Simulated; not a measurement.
**ZrO (triplet): PBE, r2SCAN, PBE0, B3LYP, wB97M-V, B2PLYP over vertical spin and charge gaps, def2-TZVPP**

How well do these functionals follow the top wave-function level for ZrO (triplet) over vertical spin and charge gaps?

Computed with an electronic-structure code, Gaussian basis. Level: def2-TZVPP, all electrons in the functionals, frozen cores in the correlation of double hybrids and RPA.

Plan: PBE, r2SCAN, PBE0, B3LYP, wB97M-V, B2PLYP, at charge 0, triplet; charge 0, singlet; charge 0, quintet; charge 1, doublet; charge 1, quartet.

17 further runs of the same task are left out: 11 for a known fault of the program, 6 set aside as unsound or not needed.

## 1. What is computed

The geometry is a PBE0/def2-TZVP stationary point (not a proven minimum). No spin-orbit coupling is included. Elements past krypton take def2 core potentials.

2 atoms, charge 0, spin multiplicity 3.

Atoms are counted from 1 here; the program's logs count them from 0.

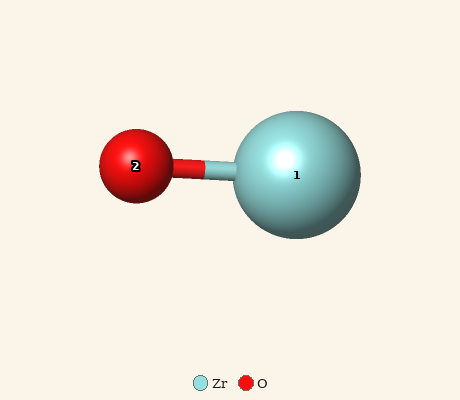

The structure; zirconium light teal, oxygen red; atoms are numbered from 1 in the order of the file.

No dispersion term is added; wB97M-V holds VV10 nonlocal correlation. B3LYP takes the VWN-RPA correlation.

The geometry shown and the zero of energy belong to the point charge 0, triplet. The yardstick, UCCSD(T), and other wave-function levels (R restricted, U unrestricted, valence and pair active spaces) come from earlier runs.

## 2. PBE, charge 0, triplet

File in.yaml:

```yaml
crystal:
  periodic: [false, false, false]
  atoms:
    - {symbol: Zr, position_ang: [0.000000, 0.000000, 0.000000]}
    - {symbol: O, position_ang: [0.000000, 0.000000, 1.723000]}
basis:
  gaussian: {orbitals: def2-TZVPP}
magnetization: {spin_polarized: true, initial_magnetization: 2}
hamiltonian: {xc: {name: PBE}}
output: {orbitals: {seedname: orbitals}}
```

Launch:

```console
dft run in.yaml --threads 1 --pin off --events-out ev --progress --plain --max-ram 4096MiB --backend cpu
```

The log of the run, cut to the lines that bear on the results:

```text
Functional definition: PBE
  name "PBE"
  cite "Perdew, Burke & Ernzerhof, Phys. Rev. Lett. 77, 3865 (1996) doi:10.1103/PhysRevLett.77.3865"
  parent pbe
[...]
463 factors; their error is unknown
[...]
mean field -3325.97480432 eV, -122.2273196320 hartree, gradient 1.5e-5 eV, S^2 2.007066; 7 other end points of the search recorded, 0 dependent functions left out
reference -3325.97484688 eV, -122.2273211959 hartree; 11, 9 occupied and 76, 78 virtual orbitals, 463 factors
Total energy: -3325.97484688 eV, -122.2273211959 hartree
```

It took 7 s on 1 thread of AMD EPYC 7R13, shared host.

From the report: ⟨S²⟩ of the determinant 2.007 (pure triplet: 2.00).

## 3. PBE, charge 0, singlet

Edit in.yaml of step 2 so:

```diff
@@ -7,3 +7,3 @@
   gaussian: {orbitals: def2-TZVPP}
-magnetization: {spin_polarized: true, initial_magnetization: 2}
+magnetization: {spin_polarized: true, initial_magnetization: 0}
 hamiltonian: {xc: {name: PBE}}
```

Same command.

The log of the run, cut to the lines that bear on the results:

```text
Functional definition: PBE
  name "PBE"
  cite "Perdew, Burke & Ernzerhof, Phys. Rev. Lett. 77, 3865 (1996) doi:10.1103/PhysRevLett.77.3865"
  parent pbe
[...]
463 factors; their error is unknown
[...]
mean field -3326.06042950 eV, -122.2304662993 hartree, gradient 2.5e-5 eV, S^2 0.728765; 10 other end points of the search recorded, 0 dependent functions left out
reference -3326.06046667 eV, -122.2304676653 hartree; 10, 10 occupied and 77, 77 virtual orbitals, 463 factors
Total energy: -3326.06046667 eV, -122.2304676653 hartree
```

It took 18 s on 1 thread of AMD EPYC 7R13, shared host.

From the report: ⟨S²⟩ of the determinant 0.729 (pure singlet: 0.00). The determinant is far from a pure spin state, so its energy mixes those of several spin states (harmless only where they are near-degenerate, as at dissociation).

From charge 0, triplet: -2.0 kcal/mol.

## 4. PBE, charge 0, quintet

Edit in.yaml of step 3 so:

```diff
@@ -7,3 +7,3 @@
   gaussian: {orbitals: def2-TZVPP}
-magnetization: {spin_polarized: true, initial_magnetization: 0}
+magnetization: {spin_polarized: true, initial_magnetization: 4}
 hamiltonian: {xc: {name: PBE}}
```

Same command.

The log of the run, cut to the lines that bear on the results:

```text
Functional definition: PBE
  name "PBE"
  cite "Perdew, Burke & Ernzerhof, Phys. Rev. Lett. 77, 3865 (1996) doi:10.1103/PhysRevLett.77.3865"
  parent pbe
[...]
463 factors; their error is unknown
[...]
mean field -3321.11481571 eV, -122.0487183448 hartree, gradient 3.0e-6 eV, S^2 6.002633; 13 other end points of the search recorded, 0 dependent functions left out
reference -3321.11485838 eV, -122.0487199128 hartree; 12, 8 occupied and 75, 79 virtual orbitals, 463 factors
Total energy: -3321.11485838 eV, -122.0487199128 hartree
```

Run time: 18 s. Hardware: 1 thread of AMD EPYC 7R13, shared host.

From the report: ⟨S²⟩ of the determinant 6.003 (pure quintet: 6.00).

From charge 0, triplet: +112.1 kcal/mol.

## 5. PBE, charge 1, doublet

Edit in.yaml of step 4 so:

```diff
@@ -7,3 +7,4 @@
   gaussian: {orbitals: def2-TZVPP}
-magnetization: {spin_polarized: true, initial_magnetization: 4}
+total_charge: 1
+magnetization: {spin_polarized: true, initial_magnetization: 1}
 hamiltonian: {xc: {name: PBE}}
```

Same command.

The log of the run, cut to the lines that bear on the results:

```text
Functional definition: PBE
  name "PBE"
  cite "Perdew, Burke & Ernzerhof, Phys. Rev. Lett. 77, 3865 (1996) doi:10.1103/PhysRevLett.77.3865"
  parent pbe
[...]
463 factors; their error is unknown
[...]
mean field -3319.05562200 eV, -121.9730443719 hartree, gradient 5.7e-6 eV, S^2 0.754958; 8 other end points of the search recorded, 0 dependent functions left out
reference -3319.05566412 eV, -121.9730459196 hartree; 10, 9 occupied and 77, 78 virtual orbitals, 463 factors
Total energy: -3319.05566412 eV, -121.9730459196 hartree
```

Wall time 11 s (1 thread of AMD EPYC 7R13, shared host).

From the report: ⟨S²⟩ of the determinant 0.755 (pure doublet: 0.75).

From charge 0, triplet: +159.6 kcal/mol.

## 6. PBE, charge 1, quartet

Edit in.yaml of step 5 so:

```diff
@@ -8,3 +8,3 @@
 total_charge: 1
-magnetization: {spin_polarized: true, initial_magnetization: 1}
+magnetization: {spin_polarized: true, initial_magnetization: 3}
 hamiltonian: {xc: {name: PBE}}
```

Launched as before.

The log of the run, cut to the lines that bear on the results:

```text
Functional definition: PBE
  name "PBE"
  cite "Perdew, Burke & Ernzerhof, Phys. Rev. Lett. 77, 3865 (1996) doi:10.1103/PhysRevLett.77.3865"
  parent pbe
[...]
463 factors; their error is unknown
[...]
mean field -3314.79982053 eV, -121.8166465526 hartree, gradient 2.8e-6 eV, S^2 3.751934; 7 other end points of the search recorded, 0 dependent functions left out
reference -3314.79985857 eV, -121.8166479505 hartree; 11, 8 occupied and 76, 79 virtual orbitals, 463 factors
Total energy: -3314.79985857 eV, -121.8166479505 hartree
```

Run time: 21 s. Hardware: 1 thread of AMD EPYC 7R13, shared host.

From the report: ⟨S²⟩ of the determinant 3.752 (pure quartet: 3.75).

From charge 0, triplet: +257.7 kcal/mol.

## 7. r2SCAN, charge 0, triplet

File in.yaml:

```yaml
crystal:
  periodic: [false, false, false]
  atoms:
    - {symbol: Zr, position_ang: [0.000000, 0.000000, 0.000000]}
    - {symbol: O, position_ang: [0.000000, 0.000000, 1.723000]}
basis:
  gaussian: {orbitals: def2-TZVPP}
magnetization: {spin_polarized: true, initial_magnetization: 2}
hamiltonian: {xc: {name: r2SCAN}}
```

Launched as before.

The log of the run, cut to the lines that bear on the results:

```text
Functional definition: r2SCAN
  name "r2SCAN"
  cite "Furness, Kaplan, Ning, Perdew & Sun, J. Phys. Chem. Lett. 11, 8208 (2020) doi:10.1021/acs.jpclett.0c02405"
  cite "Furness, Kaplan, Ning, Perdew & Sun, J. Phys. Chem. Lett. 11, 9248 (2020) doi:10.1021/acs.jpclett.0c03077"
  parent r2scan
[...]
463 factors; their error is unknown
[...]
mean field -3327.25987152 eV, -122.2745449807 hartree, gradient 2.3e-5 eV, S^2 2.012112; 5 other end points of the search recorded, 0 dependent functions left out
reference -3327.25989505 eV, -122.2745458454 hartree; 11, 9 occupied and 76, 78 virtual orbitals, 463 factors
Total energy: -3327.25989505 eV, -122.2745458454 hartree
```

Wall time 16 s (1 thread of AMD EPYC 7R13, shared host).

From the report: ⟨S²⟩ of the determinant 2.012 (pure triplet: 2.00).

## 8. r2SCAN, charge 0, singlet

Edit in.yaml of step 7 so:

```diff
@@ -7,3 +7,3 @@
   gaussian: {orbitals: def2-TZVPP}
-magnetization: {spin_polarized: true, initial_magnetization: 2}
+magnetization: {spin_polarized: true, initial_magnetization: 0}
 hamiltonian: {xc: {name: r2SCAN}}
```

Same command.

The log of the run, cut to the lines that bear on the results:

```text
Functional definition: r2SCAN
  name "r2SCAN"
  cite "Furness, Kaplan, Ning, Perdew & Sun, J. Phys. Chem. Lett. 11, 8208 (2020) doi:10.1021/acs.jpclett.0c02405"
  cite "Furness, Kaplan, Ning, Perdew & Sun, J. Phys. Chem. Lett. 11, 9248 (2020) doi:10.1021/acs.jpclett.0c03077"
  parent r2scan
[...]
463 factors; their error is unknown
[...]
mean field -3327.21438868 eV, -122.2728735169 hartree, gradient 1.7e-5 eV, S^2 0.854549; 10 other end points of the search recorded, 0 dependent functions left out
reference -3327.21441459 eV, -122.2728744692 hartree; 10, 10 occupied and 77, 77 virtual orbitals, 463 factors
Total energy: -3327.21441459 eV, -122.2728744692 hartree
```

It took 29 s on 1 thread of AMD EPYC 7R13, shared host; peak memory 0.25 GiB.

From the report: ⟨S²⟩ of the determinant 0.855 (pure singlet: 0.00). The determinant is far from a pure spin state, so its energy mixes those of several spin states (harmless only where they are near-degenerate, as at dissociation).

From charge 0, triplet: +1.0 kcal/mol.

## 9. r2SCAN, charge 0, quintet

Edit in.yaml of step 8 so:

```diff
@@ -7,3 +7,3 @@
   gaussian: {orbitals: def2-TZVPP}
-magnetization: {spin_polarized: true, initial_magnetization: 0}
+magnetization: {spin_polarized: true, initial_magnetization: 4}
 hamiltonian: {xc: {name: r2SCAN}}
```

Launched as before.

The log of the run, cut to the lines that bear on the results:

```text
Functional definition: r2SCAN
  name "r2SCAN"
  cite "Furness, Kaplan, Ning, Perdew & Sun, J. Phys. Chem. Lett. 11, 8208 (2020) doi:10.1021/acs.jpclett.0c02405"
  cite "Furness, Kaplan, Ning, Perdew & Sun, J. Phys. Chem. Lett. 11, 9248 (2020) doi:10.1021/acs.jpclett.0c03077"
  parent r2scan
[...]
463 factors; their error is unknown
[...]
mean field -3322.65873701 eV, -122.1054564063 hartree, gradient 6.0e-6 eV, S^2 6.005008; 18 other end points of the search recorded, 0 dependent functions left out
reference -3322.65875951 eV, -122.1054572331 hartree; 12, 8 occupied and 75, 79 virtual orbitals, 463 factors
Total energy: -3322.65875951 eV, -122.1054572331 hartree
```

Run time: 49 s. Hardware: 1 thread of AMD EPYC 7R13, shared host; peak memory 0.26 GiB.

From the report: ⟨S²⟩ of the determinant 6.005 (pure quintet: 6.00).

From charge 0, triplet: +106.1 kcal/mol.

## 10. r2SCAN, charge 1, doublet

Edit in.yaml of step 9 so:

```diff
@@ -7,3 +7,5 @@
   gaussian: {orbitals: def2-TZVPP}
-magnetization: {spin_polarized: true, initial_magnetization: 4}
+total_charge: 1
+magnetization: {spin_polarized: true, initial_magnetization: 1}
 hamiltonian: {xc: {name: r2SCAN}}
+output: {forces: true}
```

Same command.

The log of the run, cut to the lines that bear on the results:

```text
Functional definition: r2SCAN
  name "r2SCAN"
  cite "Furness, Kaplan, Ning, Perdew & Sun, J. Phys. Chem. Lett. 11, 8208 (2020) doi:10.1021/acs.jpclett.0c02405"
  cite "Furness, Kaplan, Ning, Perdew & Sun, J. Phys. Chem. Lett. 11, 9248 (2020) doi:10.1021/acs.jpclett.0c03077"
  parent r2scan
[...]
463 factors; their error is unknown
[...]
mean field -3320.31553415 eV, -122.0193452893 hartree, gradient 5.2e-7 eV, S^2 0.758844; 8 other end points of the search recorded, 0 dependent functions left out
[...]
reference -3320.31555071 eV, -122.0193458980 hartree; 10, 9 occupied and 77, 78 virtual orbitals, 463 factors
Total energy: -3320.31555071 eV, -122.0193458980 hartree
Atom 0 at     0.000000     0.000000     0.000000 Å, force    -0.000000    -0.000000     1.556398 eV/Å
Atom 1 at     0.000000     0.000000     1.723000 Å, force     0.000000     0.000000    -1.556398 eV/Å
Dipole moment:    -0.000000    -0.000000    -1.269811 e Å
```

Run time: 23 s. Hardware: 1 thread of AMD EPYC 7R13, shared host.

From the report: ⟨S²⟩ of the determinant 0.759 (pure doublet: 0.75).

From charge 0, triplet: +160.1 kcal/mol.

## 11. r2SCAN, charge 1, quartet

Edit in.yaml of step 10 so:

```diff
@@ -8,3 +8,3 @@
 total_charge: 1
-magnetization: {spin_polarized: true, initial_magnetization: 1}
+magnetization: {spin_polarized: true, initial_magnetization: 3}
 hamiltonian: {xc: {name: r2SCAN}}
```

Launched as before.

The log of the run, cut to the lines that bear on the results:

```text
Functional definition: r2SCAN
  name "r2SCAN"
  cite "Furness, Kaplan, Ning, Perdew & Sun, J. Phys. Chem. Lett. 11, 8208 (2020) doi:10.1021/acs.jpclett.0c02405"
  cite "Furness, Kaplan, Ning, Perdew & Sun, J. Phys. Chem. Lett. 11, 9248 (2020) doi:10.1021/acs.jpclett.0c03077"
  parent r2scan
[...]
463 factors; their error is unknown
[...]
mean field -3316.41508271 eV, -121.8760063427 hartree, gradient 3.1e-6 eV, S^2 3.754051; 15 other end points of the search recorded, 0 dependent functions left out
[...]
reference -3316.41509464 eV, -121.8760067811 hartree; 11, 8 occupied and 76, 79 virtual orbitals, 463 factors
Total energy: -3316.41509464 eV, -121.8760067811 hartree
Atom 0 at     0.000000     0.000000     0.000000 Å, force    -0.000000     0.000000    -4.215048 eV/Å
Atom 1 at     0.000000     0.000000     1.723000 Å, force     0.000000    -0.000000     4.215048 eV/Å
Dipole moment:    -0.000000    -0.000000    -0.633867 e Å
```

Wall time 73 s (1 thread of AMD EPYC 7R13, shared host); peak memory 0.26 GiB.

From the report: ⟨S²⟩ of the determinant 3.754 (pure quartet: 3.75).

From charge 0, triplet: +250.1 kcal/mol.

## 12. PBE0, charge 0, triplet

File in.yaml:

```yaml
crystal:
  periodic: [false, false, false]
  atoms:
    - {symbol: Zr, position_ang: [0.000000, 0.000000, 0.000000]}
    - {symbol: O, position_ang: [0.000000, 0.000000, 1.723000]}
basis:
  gaussian: {orbitals: def2-TZVPP}
magnetization: {spin_polarized: true, initial_magnetization: 2}
hamiltonian: {xc: {name: PBE0}}
output: {orbitals: {seedname: orbitals}}
```

The command is unchanged.

The log of the run, cut to the lines that bear on the results:

```text
Functional definition: PBE0
  name "PBE0"
  cite "Adamo & Barone, J. Chem. Phys. 110, 6158 (1999) doi:10.1063/1.478522"
  cite "Perdew, Burke & Ernzerhof, Phys. Rev. Lett. 77, 3865 (1996) doi:10.1103/PhysRevLett.77.3865"
  parent pbe
[...]
541 factors; their error is unknown
[...]
mean field -3324.98682925 eV, -122.1910122180 hartree, gradient 2.1e-5 eV, S^2 2.008670; 4 other end points of the search recorded, 0 dependent functions left out
reference -3324.98686127 eV, -122.1910133946 hartree; 11, 9 occupied and 76, 78 virtual orbitals, 541 factors
Total energy: -3324.98686127 eV, -122.1910133946 hartree
```

It took 2.7 s on 1 thread of AMD EPYC 7R13, shared host.

From the report: ⟨S²⟩ of the determinant 2.009 (pure triplet: 2.00).

Orbitals, density, ELF and potential are computed afterwards from the orbital file.

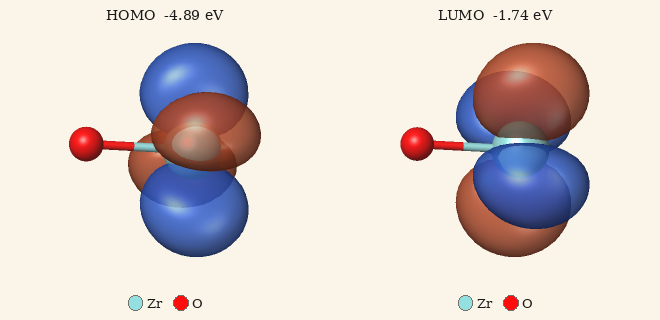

PBE0/def2-TZVPP orbitals (alpha spin) near the gap, drawn at the value that encloses 70 % of each; the two colours are the two signs.

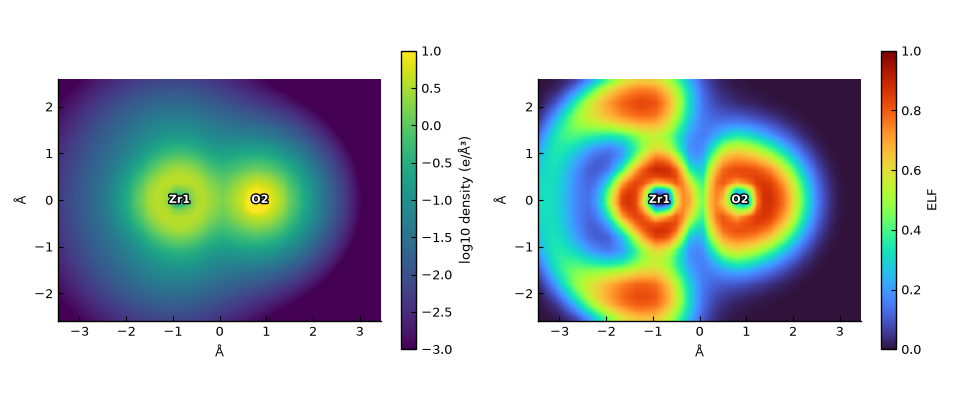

Density (left) and ELF (right) in a plane through or near 2 of the atoms.

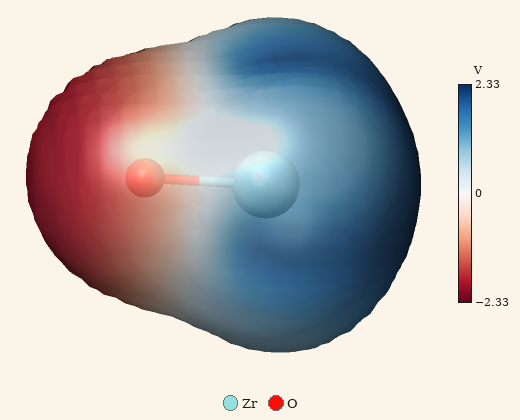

Electrostatic potential on the surface of density 0.002 e/bohr³; red is low, blue high. It runs from -1.97 V near O2 to 2.33 V near Zr1.

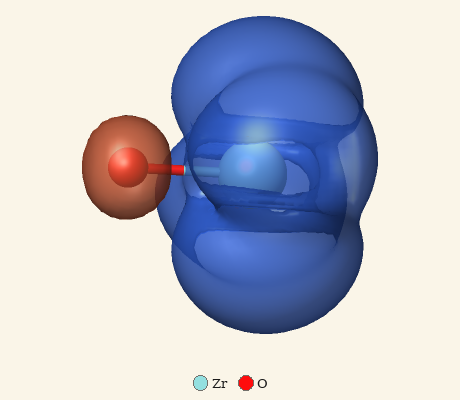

Spin density at ±0.02 e/Å³ (alpha excess blue, beta excess red).

## 13. PBE0, charge 0, singlet

Edit in.yaml of step 12 so:

```diff
@@ -7,3 +7,3 @@
   gaussian: {orbitals: def2-TZVPP}
-magnetization: {spin_polarized: true, initial_magnetization: 2}
+magnetization: {spin_polarized: true, initial_magnetization: 0}
 hamiltonian: {xc: {name: PBE0}}
```

Same command.

The log of the run, cut to the lines that bear on the results:

```text
Functional definition: PBE0
  name "PBE0"
  cite "Adamo & Barone, J. Chem. Phys. 110, 6158 (1999) doi:10.1063/1.478522"
  cite "Perdew, Burke & Ernzerhof, Phys. Rev. Lett. 77, 3865 (1996) doi:10.1103/PhysRevLett.77.3865"
  parent pbe
[...]
541 factors; their error is unknown
[...]
mean field -3324.95404107 eV, -122.1898072745 hartree, gradient 1.3e-5 eV, S^2 0.747143; 7 other end points of the search recorded, 0 dependent functions left out
reference -3324.95406907 eV, -122.1898083037 hartree; 10, 10 occupied and 77, 77 virtual orbitals, 541 factors
Total energy: -3324.95406907 eV, -122.1898083037 hartree
```

Run time: 6 s. Hardware: 1 thread of AMD EPYC 7R13, shared host.

From the report: ⟨S²⟩ of the determinant 0.747 (pure singlet: 0.00). The determinant is far from a pure spin state, so its energy mixes those of several spin states (harmless only where they are near-degenerate, as at dissociation).

From charge 0, triplet: +0.8 kcal/mol.

## 14. PBE0, charge 0, quintet

Edit in.yaml of step 13 so:

```diff
@@ -7,3 +7,3 @@
   gaussian: {orbitals: def2-TZVPP}
-magnetization: {spin_polarized: true, initial_magnetization: 0}
+magnetization: {spin_polarized: true, initial_magnetization: 4}
 hamiltonian: {xc: {name: PBE0}}
```

Launched as before.

The log of the run, cut to the lines that bear on the results:

```text
Functional definition: PBE0
  name "PBE0"
  cite "Adamo & Barone, J. Chem. Phys. 110, 6158 (1999) doi:10.1063/1.478522"
  cite "Perdew, Burke & Ernzerhof, Phys. Rev. Lett. 77, 3865 (1996) doi:10.1103/PhysRevLett.77.3865"
  parent pbe
[...]
541 factors; their error is unknown
[...]
mean field -3320.50677118 eV, -122.0263731206 hartree, gradient 7.0e-6 eV, S^2 6.003490; 3 other end points of the search recorded, 0 dependent functions left out
reference -3320.50680282 eV, -122.0263742833 hartree; 12, 8 occupied and 75, 79 virtual orbitals, 541 factors
Total energy: -3320.50680282 eV, -122.0263742833 hartree
```

Run time: 6.5 s. Hardware: 1 thread of AMD EPYC 7R13, shared host.

From the report: ⟨S²⟩ of the determinant 6.003 (pure quintet: 6.00).

From charge 0, triplet: +103.3 kcal/mol.

## 15. PBE0, charge 1, doublet

File in.yaml:

```yaml
crystal:
  periodic: [false, false, false]
  atoms:
    - {symbol: Zr, position_ang: [0.000000, 0.000000, 0.000000]}
    - {symbol: O, position_ang: [0.000000, 0.000000, 1.723000]}
basis:
  gaussian: {orbitals: def2-TZVPP}
total_charge: 1
magnetization: {spin_polarized: true, initial_magnetization: 1}
hamiltonian: {xc: {name: PBE0}}
output: {forces: true, orbitals: {seedname: orbitals}}
```

Same command.

The log of the run, cut to the lines that bear on the results:

```text
Functional definition: PBE0
  name "PBE0"
  cite "Adamo & Barone, J. Chem. Phys. 110, 6158 (1999) doi:10.1063/1.478522"
  cite "Perdew, Burke & Ernzerhof, Phys. Rev. Lett. 77, 3865 (1996) doi:10.1103/PhysRevLett.77.3865"
  parent pbe
[...]
541 factors; their error is unknown
[...]
mean field -3318.13799603 eV, -121.9393222395 hartree, gradient 4.4e-6 eV, S^2 0.756915; 1 other end points of the search recorded, 0 dependent functions left out
[...]
reference -3318.13802756 eV, -121.9393233980 hartree; 10, 9 occupied and 77, 78 virtual orbitals, 541 factors
Total energy: -3318.13802756 eV, -121.9393233980 hartree
Atom 0 at     0.000000     0.000000     0.000000 Å, force    -0.000000    -0.000000     2.171106 eV/Å
Atom 1 at     0.000000     0.000000     1.723000 Å, force     0.000000     0.000000    -2.171106 eV/Å
Dipole moment:    -0.000000    -0.000000    -1.335740 e Å
```

Wall time 6 s (1 thread of AMD EPYC 7R13, shared host).

From the report: ⟨S²⟩ of the determinant 0.757 (pure doublet: 0.75).

From charge 0, triplet: +157.9 kcal/mol.

Orbitals, density, ELF and potential are computed afterwards from the orbital file.

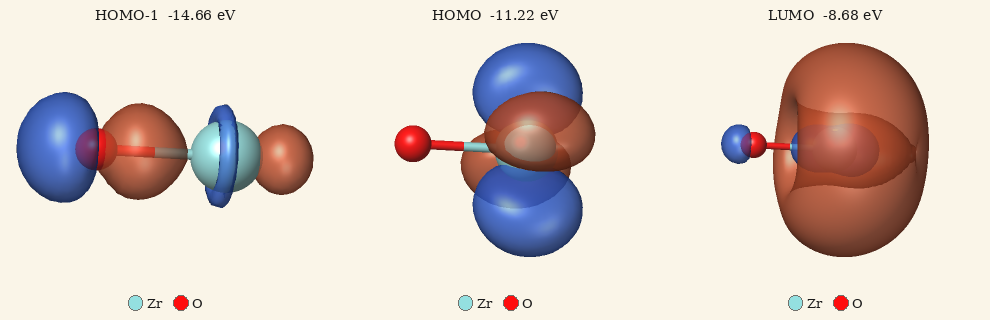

PBE0/def2-TZVPP orbitals (alpha spin) near the gap, drawn at the value that encloses 70 % of each; the two colours are the two signs.

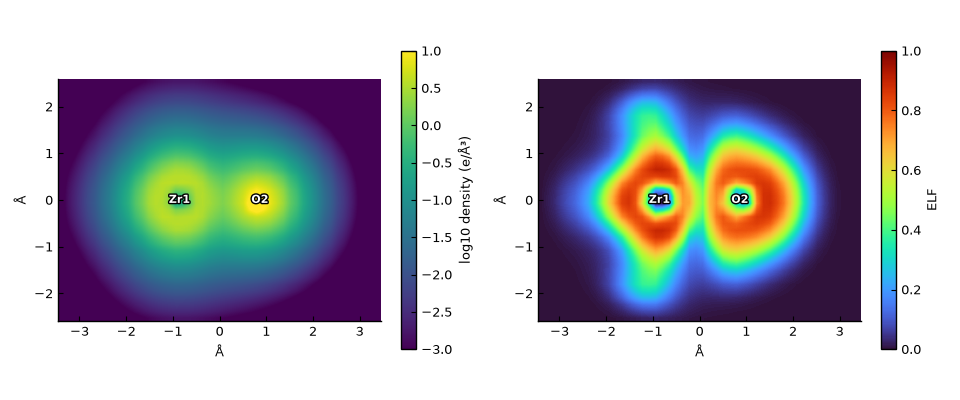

Density (left) and ELF (right) in a plane through or near 2 of the atoms.

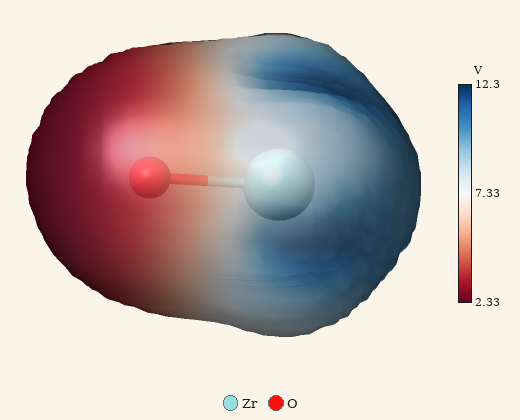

Electrostatic potential on the surface of density 0.002 e/bohr³; red is low, blue high. It runs from 2.33 V near O2 to 12.33 V near Zr1.

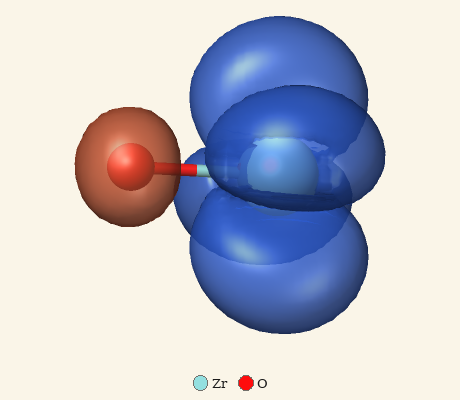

Spin density at ±0.02 e/Å³ (alpha excess blue, beta excess red).

(Part 1 of 3 ends here.)
